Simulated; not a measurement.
# V_N (site 1) (+1) in a 126-atom cell of Si3N4 (P6_3/m), part 2 of 2

Wanted: the geometry of V_N (site 1) at charge +1 in Si3N4 (P6_3/m), and the states that it brings. We take a cell of 126 host atoms with 1 N taken out.

Plane-wave PAW DFT, PBEsol; relaxation and single points of a defect supercell at fixed charge in a uniform background.

So far: The structure; Relaxation, PBEsol.

## Step 3: Levels and charges at this geometry

Level of this step: plane-wave PAW DFT, PBEsol; single point of a charged defect supercell on the structure relaxed with PBEsol; PAW set soft_1.

Defect states can disperse in a cell of this size, so the energy is taken again at a 2×2×2 shifted mesh, on the relaxed structure. This run also reports how far each state near the gap is spread.

The sampling is now a 2×2×2 shifted mesh.

qp1.point/input.yaml reads:

```yaml
crystal:
  checkpoint: "../qp1.relax.run"
  host: checkpoint
total_charge: 1
basis:
  ecutwfc: 420
  xc_grid: 2
hamiltonian:
  xc: pbesol
  pseudopotentials: { kind: paw, paw: { folder: soft_1 }, xc_functional: pbe }
kpoints:
  mp_grid: { grid: [2, 2, 2], shift: [0.5, 0.5, 0.5] }
scf:
  occupations: { method: fermi_dirac, width: 0.01 }
  max_iter: 60
output:
  forces: true
  eigenvalues: true
  charged_corrections:
    epsilon: [4.29, 4.29, 4.37]
    static_epsilon: [8.29, 8.29, 8.25]
    defect_position: [0.576408, 0.453208, 0.583333]
  eigenstates: { localisation: true }
  populations: true
  band_densities: [{ bands: [v1, v1] }, { bands: [c1, c1] }]
  write_density: true
  write_potential: true
  volumetric_format: npy
checkpoint:
  read: "../qp1.relax.run"
  write: "../qp1.point.run"
  compress: false
  write_wavefunctions: false
  write_every: 100000
```

Run with:

```
$ dft run input.yaml --threads 4 --pin off --max-ram 15073MiB --backend cpu --events-out ev --progress --plain --runs-dir out
```

Numbers of over 12 decimals in the logs are rounded to 6 here.

The program printed:

```text
[...]
crystal.checkpoint: the structure is that of <dir>, a `relax` run, at its step 7: its result, under pbesol at a charge of 1 e; 125 atoms read, 0 with a starting moment; crystal.structure_sha256 for this input is
[...]
Crystal: 125 atoms, lattice volume = 1260.175 Å³
Basis set: ecut = 420 eV, 24581 PW (Γ), exchange–correlation on 180×180×120 points (8 copies of the dense FFT grid, shifted against one another)
Bands: 410, of which v1, the nominal top of the filled ones, is band 285 counted from 1 (284 counted from 0)
Symmetry: 1 space group operations
[...]
k-points: 4 of 8 (time reversal used)
[...]
SCF iter   4: F=-60589.005659 eV  HF=-60589.005659 eV  |F-HF|=2.26e-8  |Δ(HF+E_count)|=   3.59e-9  Δρ=1.37e-6  dr2=3.28e-8  ethr=1.75e-11  ⟨swp⟩=15.0  Hψ=11836  notcnv=0
SCF 1 converged in 4 iterations: F = -60589.005659 eV  dr2 = 3.28e-8
[...]
SCF converged after 4 iterations
Free energy (F): -60589.005659 eV
[...]
Internal energy: -60589.005659 eV  (E = F + TS)
E sigma→0 (E₀):  -60589.005659 eV
Fermi energy:    9.661478 eV
[...]
--- Forces (eV/Å), atoms counted from 1 ---
  atom   1  Si    -0.00340843     0.00315263    -0.00099333
  atom   2  Si     0.01098768     0.00324545     0.00403933
  [... 53 atoms left out ...]
  atom  56  Si     0.00324316     0.00426589    -0.01476285
  [... 2 atoms left out ...]
  atom  59  Si    -0.00370885    -0.00351595     0.01699896
  [... 2 atoms left out ...]
  atom  62  N     -0.00366744    -0.00392150     0.00157571
  [... 3 atoms left out ...]
  atom  66  N     -0.00744448    -0.00413146    -0.00385596
  [... 7 atoms left out ...]
  atom  74  N      0.00310040    -0.00625811     0.00013546
  [... 6 atoms left out ...]
  atom  81  N     -0.00066369     0.00480409     0.00073494
  [... 18 atoms left out ...]
  atom 100  Si    -0.00034747     0.01424330    -0.01242554
  [... 6 atoms left out ...]
  atom 107  N      0.00175227    -0.01417616     0.00604772
  [... 7 atoms left out ...]
  atom 115  N     -0.00195621    -0.00603232     0.00022067
  [... 6 atoms left out ...]
  atom 122  N     -0.00011463     0.00045095    -0.00305085
  [... 3 atoms left out ...]
  max |Σ_I F_I| component: 3.13e-5 eV/Å
[...]
F Makov-Payne    = n/a  (the rows are of the electrons' constant alone; dft place-levels tells what screens the charge)
[...]
--- Band table (eV) ---
[...]
[... further k-points left out ...]
--- Löwdin populations: 125 sites ---
  site symbol       q [e]
     0     Si      2.6234
     1     Si      2.6197
  [... 53 atoms left out ...]
    55     Si      2.8318
  [... 2 atoms left out ...]
    58     Si      2.8926
  [... 2 atoms left out ...]
    61      N      5.9010
  [... 3 atoms left out ...]
    65      N      5.8911
  [... 7 atoms left out ...]
    73      N      5.8818
  [... 6 atoms left out ...]
    80      N      5.8866
  [... 18 atoms left out ...]
    99     Si      2.8945
  [... 6 atoms left out ...]
   106      N      5.8913
  [... 7 atoms left out ...]
   114      N      5.8818
  [... 6 atoms left out ...]
   121      N      5.8865
  [... 3 atoms left out ...]
  spilling = 0.014229 (of n_electrons = 570.000000)
--- Band densities, each state counted as filled ---
  window                                       electrons  max residual (eV)  cut levels
  bands: [v1, v1]                               2.000000             2.5e-9           0
  bands: [c1, c1]                               2.000000             1.6e-4           0
```

Run time: 2.6 min. Hardware: 4 threads of Arm Neoverse V2, shared host; peak memory 8.4 GiB.

In the SCF lines HF is the Harris–Foulkes energy and dr2 the Hartree energy of the density residual, in eV; the loop may stop once dr2 is under the threshold and the program's other checks hold. Hψ counts applications of the Hamiltonian.

Under PBEsol at a 2×2×2 shifted mesh the largest force component on this structure is 0.02 eV/Å.

From eigenstates.tsv, first k-point; energies on the run's zero. The participation number counts the atoms that a state is spread over, of 125; bands count from 0.

| spin | band | energy (eV) | occupation | participation | largest share on | share |
| --- | --- | --- | --- | --- | --- | --- |
| both | 279 | 8.081 | 2.00 | 21.1 | N19 | 0.09 |
| both | 280 | 8.112 | 2.00 | 58.3 | N22 | 0.04 |
| both | 281 | 8.175 | 2.00 | 37.2 | N106 | 0.05 |
| both | 282 | 8.294 | 2.00 | 38.6 | N105 | 0.07 |
| both | 283 | 8.304 | 2.00 | 48.7 | N104 | 0.06 |
| both | 284 | 8.393 | 2.00 | 41.8 | N63 | 0.05 |
| both | 285 | 10.842 | 0.00 | 7.2 | Si59 | 0.25 |
| both | 286 | 11.182 | 0.00 | 7.7 | Si56 | 0.28 |
| both | 287 | 12.746 | 0.00 | 18.1 | Si56 | 0.14 |
| both | 288 | 13.377 | 0.00 | 108.8 | Si14 | 0.02 |
| both | 289 | 13.433 | 0.00 | 109.5 | Si55 | 0.02 |

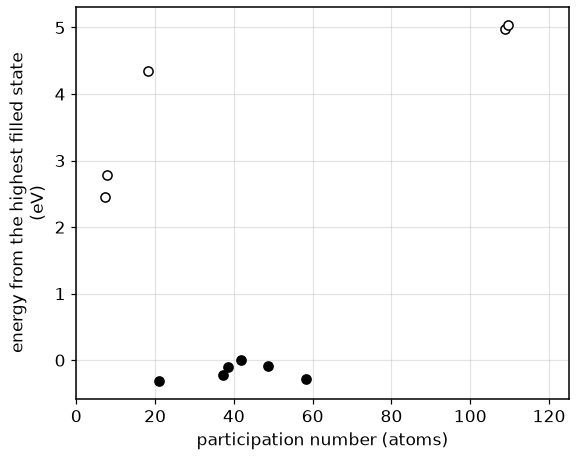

States next to the filling edge at the first k-point: energy against spread. Filled marks are occupied, open marks empty.

Under PBEsol at the first k-point of a 2×2×2 shifted mesh, the highest filled state is spread over 42 of 125 atoms, and the lowest empty one, 2.45 eV above it, is spread over 7 of 125 atoms.

Löwdin populations of the atoms near the centre, and their excess over far atoms of the same element, which can also hold differences between inequivalent host sites (the log counts sites from 0):

```csv
atom,distance from the centre (Å),electrons,excess
Si100,1.66,2.895,0.273
Si59,1.67,2.893,0.271
Si56,1.71,2.832,0.210
N62,2.68,5.901,-0.011
N122,2.70,5.887,-0.026
N81,2.70,5.887,-0.026
N115,2.72,5.882,-0.030
N74,2.72,5.882,-0.030
```

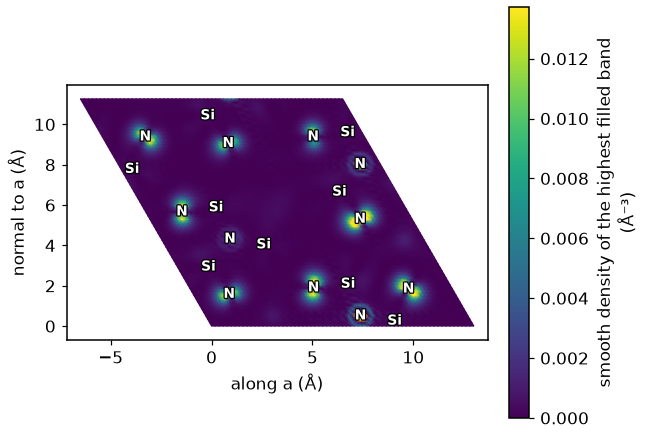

Smooth density of the highest filled band in the ab plane at fractional z = 0.583, through the centre, with atoms of Si and N within 0.45 Å of it.

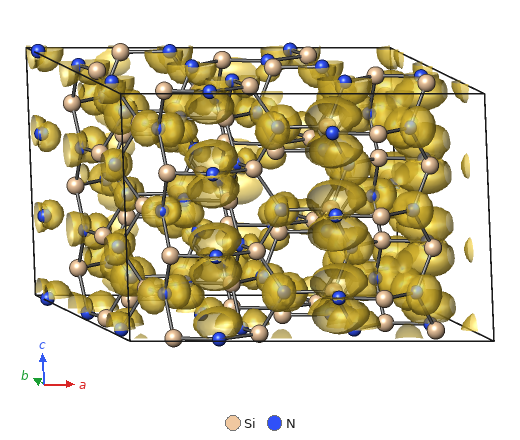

Surface of smooth density of the highest filled band = 0.0033 Å⁻³, which holds about 70 % of the integral of its size. Bonds to atoms that aren't drawn are left out.

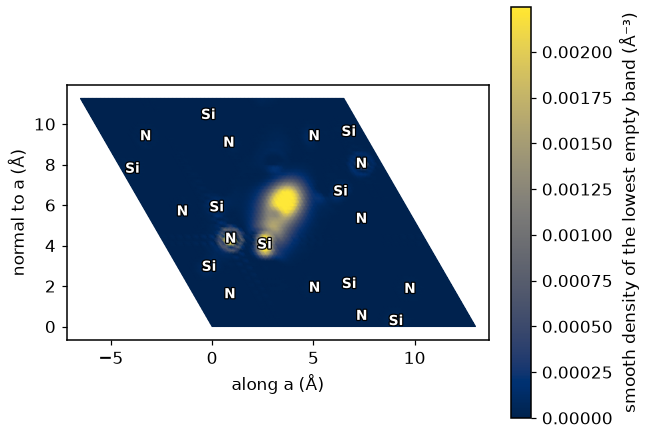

Smooth density of the lowest empty band in the ab plane at fractional z = 0.583, through the centre, with atoms of Si and N within 0.45 Å of it.

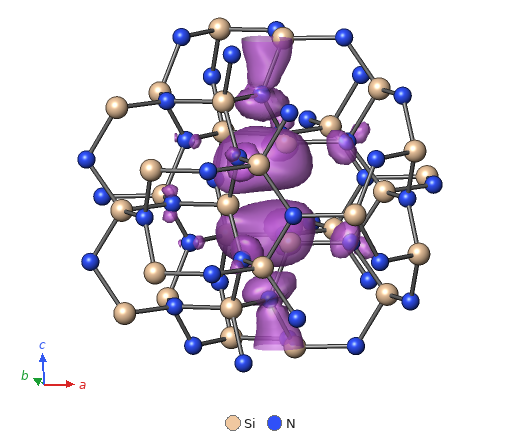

Surface of smooth density of the lowest empty band = 0.019 Å⁻³, which holds about 70 % of the integral of its size. Atoms within 5.5 Å of the centre are drawn.

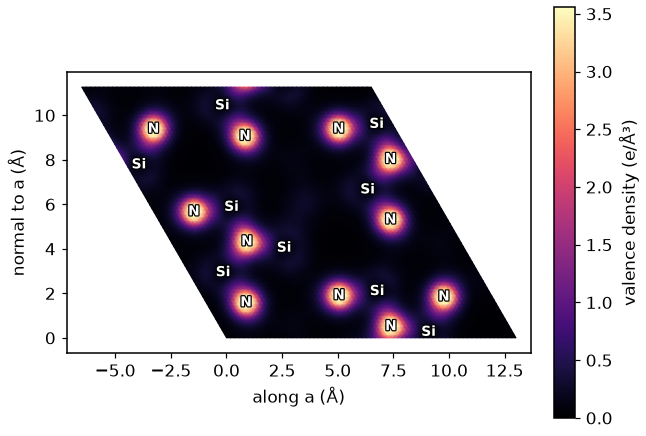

Valence density in the ab plane at fractional z = 0.583, through the centre, with atoms of Si and N within 0.45 Å of it. It is the smooth field of the valence electrons, not physical close to the nuclei.

From the caveats of place-levels on the PBEsol run of this state at a 2×2×2 shifted mesh, each cut to its opening words:

- charge +1: it parts from the run at its places by a charge that spreads by about 1.7 Å along one vector (1.5 Å or more is wide), by its potential at epsilon [4.29, 4.29, [...]
- charge +1: its displacements don't fall off away from the defect: farther atoms stand 0.014 Å off the host's places

## Step 4: Summary of results

```
charge                                                                 : +1
total moment                                                           : none, the run has no spin polarisation
energy gained in the first finished relaxation of this state as set up : 5.62 eV, from the randomly displaced start
largest displacement from the ideal sites                              : 0.09 Å
atoms nearest to the centre                                            : Si 1.66, Si 1.67, Si 1.71, N 2.68, N 2.70, N 2.70, N 2.72, N 2.72 Å
highest filled state at the first k-point                              : spread over 42 of 125 atoms
lowest empty state at the first k-point                                : 2.45 eV above it, spread over 7 of 125 atoms
```

What this shows: At charge +1 the cell relaxes by 5.62 eV from its start (a figure that depends in part on that start) in its first finished relaxation; after the last one (PBEsol) atoms stand up to 0.09 Å from the ideal sites; at the first k-point the highest filled state is spread over 42 of 125 atoms and the lowest empty one lies 2.45 eV above it. place-levels (PBEsol) holds charge +1 at 0 μB, and puts (+2/+1) at 0.00 eV (with band filling) and (+1/0) at 1.61 eV above the valence top, with a gap of 4.36 eV. The energy fell by 5.622 eV from the randomly displaced start; against the sites as typed, N74 ends farthest off, by 0.09 Å, once the mean shift is taken out. Against a neutral run at the same places, place-levels reads the difference in charge as wide (1.73 Å where it is widest against the cell, wide from 1.49 Å); the carrier so read can be that of either run. What this leaves open: the images are only 8.6 Å apart; PBEsol makes the gap too small and tends to spread out bound carriers.

[Logs are printed without paths, hosts, clocks, repeated set-up lines and the standing remarks that a program may print on its own settings, such as how far it seeks lower states.]

[Hosts, paths, dates, database ids (printed as entryN), source tags and the programs' standing remarks are cut or masked in the printed files.]

[A defect's name tells the site on which it was built; relaxed atoms can leave that site.]

[For some hosts the program warned that the k-mesh of the response run may be too coarse for force constants and the static dielectric constant; such warnings are not shown here.]
